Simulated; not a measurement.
# Zr on the Si site in SiC: how the atoms around it move

Zr on the Si site in SiC, a crystal with space group P6₃mc: neutral, in a supercell of 108 atoms. The atoms were relaxed with PBE.

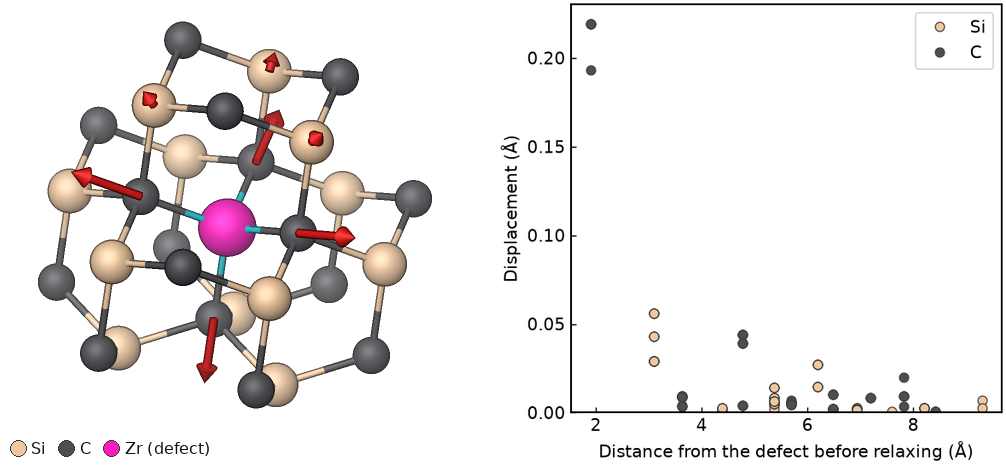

Left: the surroundings of the defect before relaxing, with arrows 7 times as long as the displacements. Right: how far each other atom moves.

The nearest neighbours of the Zr atom are four C. Their distance from it grows from 1.90 to 2.11 Å on average. The largest displacement of another atom is 0.22 Å; beyond 4.6 Å, half the shortest distance between a defect and its periodic image, no atom moves by more than 0.05 Å.

Cost of the run (relaxation of atoms, PBE, ZrSi53C54, 108 atoms, k-mesh 1×1×1, cutoff 420 eV): 53 s of wall time on 4 threads of Arm Neoverse V1, shared host.
